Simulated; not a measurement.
Geometry relaxation, with input and output: C2H6CuN4S2 (part 1 of 2)

The run: geometry relaxation of C2H6CuN4S2 (cis-Cu(NH3)2(NCS)2), multiplicity 2. Method and program: UKS r2SCAN-D4/def2-SVP.

The geometry: GFN2-xTB start. Figures and captions count atoms from 1; the log counts them from 0 in places.

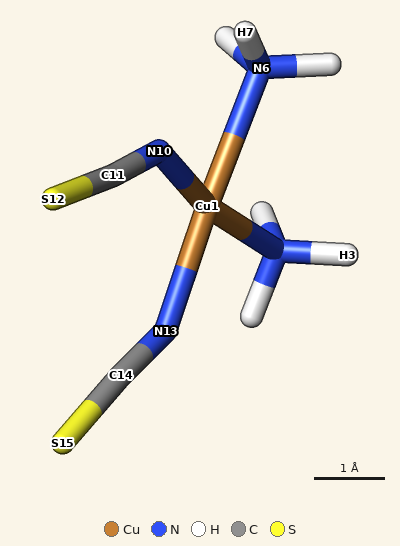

**Figure 1.** The structure as given in the input (stick view, seen at a tilt; atoms are numbered from 1 in the order of the input). Sticks mark near contacts. Bond lengths as drawn: Cu–N 1.89 to 2.19 Å, C–N 1.18 Å, C–S 1.58 Å and H–N 1.01 to 1.02 Å.

## Input
```yaml
crystal:
  periodic: [false, false, false]
  atoms:
    - {symbol: Cu, position_ang: [0.030580, 0.036120, -0.001230]}
    - {symbol: N, position_ang: [2.213370, 0.229380, 0.030550]}
    - {symbol: H, position_ang: [2.550190, 0.570720, 0.922180]}
    - {symbol: H, position_ang: [2.607680, 0.784040, -0.718800]}
    - {symbol: H, position_ang: [2.504520, -0.737130, -0.079540]}
    - {symbol: N, position_ang: [-0.008170, 2.218450, -0.142230]}
    - {symbol: H, position_ang: [-0.996070, 2.414700, -0.013600]}
    - {symbol: H, position_ang: [0.271780, 2.545740, -1.058490]}
    - {symbol: H, position_ang: [0.523180, 2.702440, 0.570610]}
    - {symbol: N, position_ang: [-1.859760, 0.160330, 0.039380]}
    - {symbol: C, position_ang: [-2.764610, -0.599010, 0.075260]}
    - {symbol: S, position_ang: [-4.058870, -1.497370, 0.121020]}
    - {symbol: N, position_ang: [0.352850, -1.828210, 0.040090]}
    - {symbol: C, position_ang: [-0.305740, -2.808950, 0.080970]}
    - {symbol: S, position_ang: [-1.060940, -4.191270, 0.133830]}
basis:
  gaussian: {orbitals: def2-SVP}
magnetization: {spin_polarized: true, initial_magnetization: 1}
hamiltonian: {xc: r2scan, dispersion: d4}
scf: {lower_state_search: "off"}
output: {orbitals: {seedname: orbitals}}
relax: {f_tol: 0.03, max_steps: 70}
```

Hardware: 4 threads of Arm Neoverse V2, 23 GiB of memory available, shared host.

Launched with:
```bash
dft run in.yaml --threads 4 --pin off --events-out ev --progress --plain --max-ram 6963MiB
```

## The program's output
```
Functional definition: r2SCAN
  name "r2SCAN"
  cite "Furness, Kaplan, Ning, Perdew & Sun, J. Phys. Chem. Lett. 11, 8208 (2020) doi:10.1021/acs.jpclett.0c02405"
  cite "Furness, Kaplan, Ning, Perdew & Sun, J. Phys. Chem. Lett. 11, 9248 (2020) doi:10.1021/acs.jpclett.0c03077"
  parent r2scan
  parameter k0 = 0.174
  parameter k1 = 0.065
  parameter a1 = 4.9479
  exchange = r2scan_x(k0 = k0, k1 = k1, a1 = a1)
  correlation = r2scan_c
these checks for a lower state are left out or cut short: stability, starts, cluster_reference, orbital_swaps, neighbouring_geometries, increment
2146 factors; their error is unknown
mean field evaluation 1: about -74392.8925 eV, gradient 7.9e1 eV
mean field evaluation 2: about -73621.3934 eV, gradient 3.9e2 eV
mean field evaluation 4: about -74401.0091 eV, gradient 8.5e1 eV
mean field evaluation 8: about -74419.9678 eV, gradient 3.0e0 eV
mean field evaluation 16: about -74419.9071 eV, gradient 4.6e-2 eV
mean field -74419.90706420 eV, -2734.8811409844 hartree, gradient 9.1e-6 eV, S^2 0.753564; 0 other end points of the search recorded, 0 dependent functions left out
the calculation of the forces begins
reference -74419.90708814 eV, -2734.8811418645 hartree; 54, 53 occupied and 127, 128 virtual orbitals, 2146 factors
relax step   1: F+E_penalty+E_count = -74420.04247256 eV  Δ(F+E_penalty+E_count) = +0.000e0 eV  max|allowed force component| = 1.669e0 eV/Å  Δτ_max = 0.0000 Å  (25 SCF iters, accepted)
these checks for a lower state are left out or cut short: stability, starts, cluster_reference, orbital_swaps, neighbouring_geometries, increment
2146 factors; their error is unknown
mean field evaluation 32: about -74420.0256 eV, gradient 2.5e-1 eV
mean field -74420.02597646 eV, -2734.8855109296 hartree, gradient 4.7e-6 eV, S^2 0.753682; 0 other end points of the search recorded, 0 dependent functions left out
[... from here on the field's lines of each further geometry are left out, up to the last ...]
relax step   2: F+E_penalty+E_count = -74420.16146819 eV  Δ(F+E_penalty+E_count) = -1.190e-1 eV  max|allowed force component| = 4.353e-1 eV/Å  Δτ_max = 0.0811 Å  (26 SCF iters, accepted)
relax step   3: F+E_penalty+E_count = -74420.18528544 eV  Δ(F+E_penalty+E_count) = -2.382e-2 eV  max|allowed force component| = 4.518e-1 eV/Å  Δτ_max = 0.0948 Å  (26 SCF iters, accepted)
relax step   4: F+E_penalty+E_count = -74420.19463770 eV  Δ(F+E_penalty+E_count) = -9.352e-3 eV  max|allowed force component| = 1.903e-1 eV/Å  Δτ_max = 0.0259 Å  (28 SCF iters, accepted)
relax step   5: F+E_penalty+E_count = -74420.20389270 eV  Δ(F+E_penalty+E_count) = -9.255e-3 eV  max|allowed force component| = 1.593e-1 eV/Å  Δτ_max = 0.2000 Å  (33 SCF iters, accepted)
relax step   6: F+E_penalty+E_count = -74420.22401497 eV  Δ(F+E_penalty+E_count) = -2.012e-2 eV  max|allowed force component| = 3.982e-2 eV/Å  Δτ_max = 0.1616 Å  (30 SCF iters, accepted)
relax step   7: F+E_penalty+E_count = -74420.23659007 eV  Δ(F+E_penalty+E_count) = -1.258e-2 eV  max|allowed force component| = 1.377e-1 eV/Å  Δτ_max = 0.1958 Å  (30 SCF iters, accepted)
relax step   8: F+E_penalty+E_count = -74420.24477323 eV  Δ(F+E_penalty+E_count) = -8.183e-3 eV  max|allowed force component| = 1.525e-1 eV/Å  Δτ_max = 0.0914 Å  (25 SCF iters, accepted)
relax step   9: F+E_penalty+E_count = -74420.25469465 eV  Δ(F+E_penalty+E_count) = -9.921e-3 eV  max|allowed force component| = 2.391e-1 eV/Å  Δτ_max = 0.1915 Å  (30 SCF iters, accepted)
relax step  10: F+E_penalty+E_count = -74420.26066580 eV  Δ(F+E_penalty+E_count) = -5.971e-3 eV  max|allowed force component| = 2.797e-1 eV/Å  Δτ_max = 0.1953 Å  (30 SCF iters, accepted)
relax step  11: F+E_penalty+E_count = -74420.26364552 eV  Δ(F+E_penalty+E_count) = -2.980e-3 eV  max|allowed force component| = 2.722e-1 eV/Å  Δτ_max = 0.1033 Å  (26 SCF iters, accepted)
relax step  12: F+E_penalty+E_count = -74420.26604767 eV  Δ(F+E_penalty+E_count) = -2.402e-3 eV  max|allowed force component| = 1.892e-1 eV/Å  Δτ_max = 0.0349 Å  (27 SCF iters, accepted)
relax step  13: F+E_penalty+E_count = -74420.26749514 eV  Δ(F+E_penalty+E_count) = -1.447e-3 eV  max|allowed force component| = 4.010e-2 eV/Å  Δτ_max = 0.0207 Å  (28 SCF iters, accepted)
the calculation of the forces begins
reference -74420.13174999 eV, -2734.8893980352 hartree; 54, 53 occupied and 127, 128 virtual orbitals, 2146 factors
relax step  14: F+E_penalty+E_count = -74420.26776557 eV  Δ(F+E_penalty+E_count) = -2.704e-4 eV  max|allowed force component| = 9.642e-3 eV/Å  Δτ_max = 0.0199 Å  (28 SCF iters, accepted)
these checks for a lower state are left out or cut short: stability, starts, cluster_reference, orbital_swaps, neighbouring_geometries, increment
2146 factors; their error is unknown
mean field -74420.13188096 eV, -2734.8894028482 hartree, gradient 4.7e-6 eV, S^2 0.754092; 0 other end points of the search recorded, 0 dependent functions left out
the calculation of the forces begins
reference -74420.13190549 eV, -2734.8894037497 hartree; 54, 53 occupied and 127, 128 virtual orbitals, 2146 factors
relax step  15: F+E_penalty+E_count = -74420.26807902 eV  Δ(F+E_penalty+E_count) = -3.135e-4 eV  max|allowed force component| = 2.507e-2 eV/Å  Δτ_max = 0.0519 Å  (26 SCF iters, accepted)
```

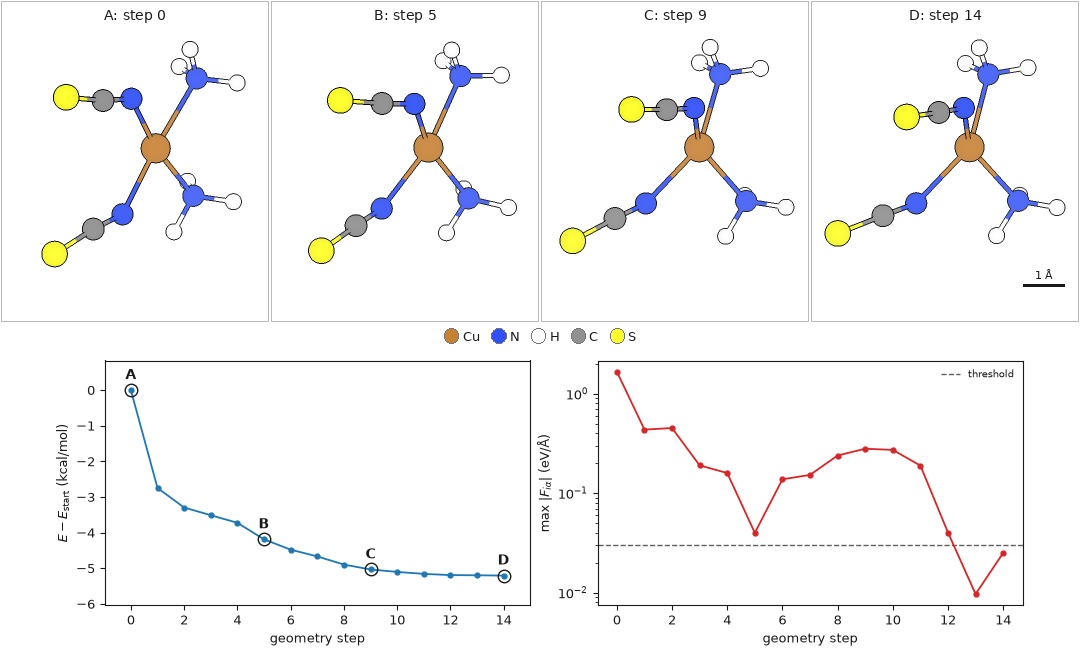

**Figure 2.** Frames of the relaxation (ball-and-stick view, seen at a tilt) above the curves, on which the letters mark them (the first geometry is step 0 here and step 1 in the log).

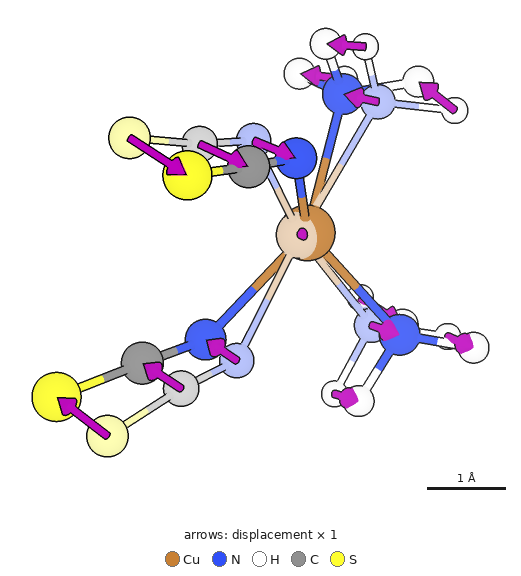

**Figure 3.** Start (faint) and end (solid) with the displacements as pink arrows, at true length (ball-and-stick view, seen at a tilt). The two geometries are laid on each other by the best rigid fit. The energy falls by 5.20 kcal/mol in 14 geometry steps. Largest force component: 1.7 eV/Å at the start, 0.025 eV/Å at the end. The largest move after the best rigid fit is that of S12, 0.97 Å. Largest moves by element: S 0.97 Å, C 0.76 Å, H 0.71 Å, N 0.64 Å, Cu 0.16 Å. Among the contacts that change: Cu1–N2 2.192 → 2.111 Å, Cu1–N10 1.895 → 1.921 Å, C11–S12 1.576 → 1.600 Å, N10–C11 1.182 → 1.201 Å. Among the angles that change: N2–Cu1–N10 170.9° → 144.7°, N2–Cu1–N6 86.0° → 99.0°, Cu1–N2–H3 112.0° → 118.1°. (Atoms are counted from 1 in the order of the input.)

```
Total energy: -74420.26810355 eV, -2734.8944089361 hartree
Atom 0 at     0.135414     0.151087    -0.006872 Å, force    -0.005315    -0.005791    -0.003562 eV/Å
Atom 1 at     2.171496     0.189171     0.548664 Å, force     0.025069     0.017081     0.003968 eV/Å
Atom 2 at     2.403457     0.440292     1.512214 Å, force    -0.007302    -0.011817    -0.024453 eV/Å
Atom 3 at     2.823329     0.695350    -0.054402 Å, force    -0.018557    -0.014636     0.017878 eV/Å
Atom 4 at     2.374047    -0.808063     0.433955 Å, force     0.000093     0.012529     0.003377 eV/Å
Atom 5 at    -0.065790     2.150437    -0.656320 Å, force     0.013919     0.013065     0.001627 eV/Å
Atom 6 at    -1.076768     2.246734    -0.526344 Å, force     0.005948     0.003441    -0.002423 eV/Å
Atom 7 at     0.140919     2.368725    -1.633234 Å, force    -0.007908    -0.005173     0.016287 eV/Å
Atom 8 at     0.375367     2.877783    -0.089935 Å, force    -0.010540    -0.014294    -0.013540 eV/Å
Atom 9 at    -1.670126     0.190940     0.648134 Å, force    -0.014971    -0.016840     0.004157 eV/Å
Atom 10 at    -2.557277    -0.603021     0.806980 Å, force    -0.000133    -0.000540    -0.001302 eV/Å
Atom 11 at    -3.763812    -1.626522     1.043944 Å, force     0.019834     0.019677    -0.002613 eV/Å
Atom 12 at     0.337325    -1.670524    -0.584237 Å, force    -0.014584    -0.013707     0.001145 eV/Å
Atom 13 at    -0.364236    -2.642587    -0.658471 Å, force    -0.002169    -0.004196    -0.001846 eV/Å
Atom 14 at    -1.263354    -3.959820    -0.784078 Å, force     0.016618     0.021202     0.001300 eV/Å
Dipole moment:     1.706282     1.895305    -0.085414 e Å
Checks for a lower state left out: stability, starts, cluster_reference, orbital_swaps, neighbouring_geometries, increment
```

## Trajectory as extended XYZ (Å, eV, eV/Å), 15 frames, from step=1 to step=15
```
15
Properties=species:S:1:pos:R:3:forces:R:3 step=1 energy=-74420.04247
Cu    0.0306    0.0361   -0.0012    0.5474   0.6239  -0.0260
N     2.2134    0.2294    0.0306   -0.8247   0.0092  -0.0774
H     2.5502    0.5707    0.9222    0.2778   0.1253   0.2295
H     2.6077    0.7840   -0.7188    0.3030   0.1915  -0.1433
H     2.5045   -0.7371   -0.0795    0.0310  -0.2652  -0.0036
N    -0.0082    2.2184   -0.1422    0.0940  -0.8095   0.1037
H    -0.9961    2.4147   -0.0136   -0.2692   0.0035   0.0156
H     0.2718    2.5457   -1.0585    0.0920   0.2796  -0.2431
H     0.5232    2.7024    0.5706    0.1637   0.3251   0.1241
N    -1.8598    0.1603    0.0394    1.5966   1.1672  -0.0475
C    -2.7646   -0.5990    0.0753   -1.0986  -0.6167   0.0312
S    -4.0589   -1.4974    0.1210   -0.7933  -0.7025   0.0341
N     0.3528   -1.8282    0.0401    0.9752   1.6686  -0.0747
C    -0.3057   -2.8089    0.0810   -0.4809  -1.1356   0.0402
S    -1.0609   -4.1913    0.1338   -0.6139  -0.8643   0.0373
15
Properties=species:S:1:pos:R:3:forces:R:3 step=2 energy=-74420.16147
Cu    0.0596    0.0677   -0.0026    0.3792   0.4353  -0.0199
N     2.2198    0.2567    0.0362   -0.3309  -0.1816  -0.0672
H     2.6057    0.5564    0.9317    0.0854  -0.0114  -0.0026
H     2.6873    0.7799   -0.7055    0.0500  -0.0277   0.0562
H     2.4235   -0.7401   -0.0805    0.0745   0.0523   0.0276
N     0.0172    2.2276   -0.1496   -0.1457  -0.3425   0.0751
H    -0.9911    2.3354   -0.0067    0.0411   0.0752  -0.0301
H     0.2494    2.6009   -1.0703   -0.0192   0.0812   0.0059
H     0.5117    2.7781    0.5535   -0.0285   0.0519  -0.0504
N    -1.8428    0.1458    0.0457   -0.0344  -0.0578   0.0126
C    -2.7529   -0.6397    0.0809    0.1202   0.3896  -0.0165
S    -4.0362   -1.5735    0.1258   -0.2553  -0.2889   0.0141
N     0.3363   -1.8145    0.0330   -0.0535  -0.0545  -0.0053
C    -0.3479   -2.8029    0.0763    0.3779   0.1649  -0.0130
S    -1.1397   -4.1777    0.1321   -0.2609  -0.2860   0.0136
15
Properties=species:S:1:pos:R:3:forces:R:3 step=3 energy=-74420.18528
Cu    0.0920    0.1043   -0.0046    0.2042   0.2296  -0.0110
N     2.2350    0.2015    0.0453   -0.0531   0.0563  -0.0453
H     2.6436    0.4817    0.9405    0.0007  -0.0312  -0.0575
H     2.7420    0.7043   -0.6886   -0.0261  -0.0662   0.0891
H     2.4065   -0.8041   -0.0697   -0.0114   0.1141   0.0189
N    -0.0388    2.2382   -0.1566    0.0595  -0.0444   0.0352
H    -1.0525    2.3120   -0.0122    0.1143  -0.0011  -0.0221
H     0.1704    2.6330   -1.0772   -0.0299  -0.0018   0.0636
H     0.4320    2.8250    0.5376   -0.0634  -0.0314  -0.0810
N    -1.8217    0.1841    0.0521   -0.4025  -0.4216   0.0348
C    -2.7425   -0.5962    0.0876    0.2334   0.3965  -0.0196
S    -4.0318   -1.5349    0.1333    0.0360  -0.0493   0.0034
N     0.3720   -1.7900    0.0227   -0.3765  -0.4518   0.0061
C    -0.3054   -2.7885    0.0666    0.3685   0.2734  -0.0140
S    -1.1009   -4.1702    0.1232   -0.0536   0.0290  -0.0006
15
Properties=species:S:1:pos:R:3:forces:R:3 step=4 energy=-74420.19464
Cu    0.1019    0.1148   -0.0052   -0.0022  -0.0042   0.0006
N     2.2197    0.2189    0.0482    0.0264   0.0053  -0.0025
H     2.6315    0.4913    0.9434   -0.0007  -0.0095  -0.0065
H     2.7341    0.7189   -0.6799   -0.0094  -0.0130   0.0161
H     2.3894   -0.7847   -0.0692    0.0215   0.0058   0.0056
N    -0.0199    2.2254   -0.1598    0.0023   0.0284  -0.0002
H    -1.0315    2.2969   -0.0135    0.0044   0.0211  -0.0062
H     0.1815    2.6226   -1.0799   -0.0093  -0.0013   0.0077
H     0.4462    2.8196    0.5290   -0.0133  -0.0103  -0.0152
N    -1.8267    0.1805    0.0587   -0.0526  -0.1891   0.0201
C    -2.7426   -0.6003    0.0940    0.0313   0.1903  -0.0112
S    -4.0247   -1.5503    0.1402    0.0365  -0.0337   0.0032
N     0.3688   -1.7970    0.0162   -0.1833  -0.0743  -0.0072
C    -0.3099   -2.7905    0.0603    0.1865   0.0533  -0.0026
S    -1.1178   -4.1662    0.1174   -0.0380   0.0313  -0.0017
```

The r2SCAN-D4/def2-SVP relaxation behind this (15 atoms in its input) took 2.1 min of wall time on 4 threads of Arm Neoverse V2. The machine was shared, so the time is rough. The program was a development build.
